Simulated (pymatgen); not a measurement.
# Diffraction lines of Yb

Yb is cubic, space group Fm3̄m (No. 225). This is a computed pattern, not a measured one: kinematic neutron intensities for neutrons of 2.52 Å from 10° to 120°, with the atoms at rest, nuclear scattering alone. Lines under 0.5 % of the strongest are left out.

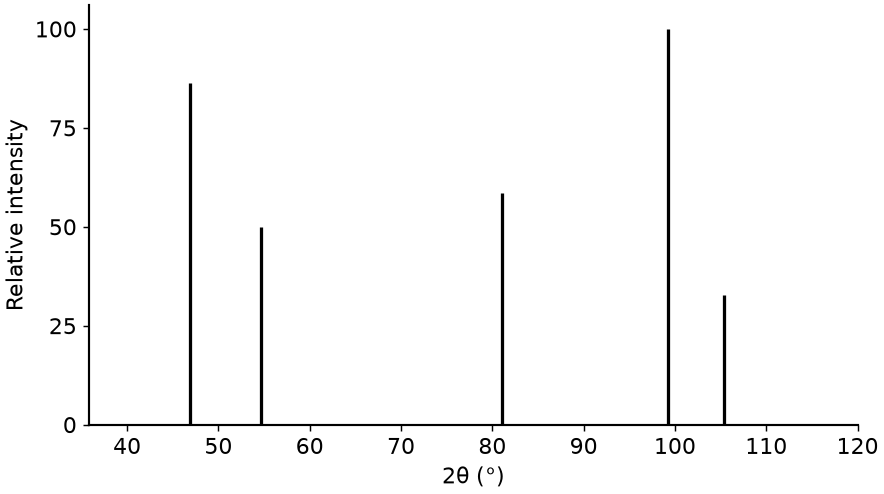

## Exercises

1. What d belongs to the highest line, at 2θ = 99.23°?
2. Where would the line at 105.42° stand with neutrons of 1.15 Å?
3. The line at 105.42° is (222). How long is the edge of the cubic cell?

## Answers

1. d = λ / (2 sin θ) = 2.5200 / (2 × sin 49.615°) = 1.654 Å; the planes are (311).
2. The spacing stays at 1.584 Å, so sin θ = 1.15 / (2 × 1.584) = 0.3630 and 2θ = 42.6°.
3. a = d√12 = 1.584 × 3.464 = 5.49 Å.

Measured cost: 1.4 s on 1 thread of Arm Neoverse V1, shared host (pymatgen, neutron powder pattern, Yb).
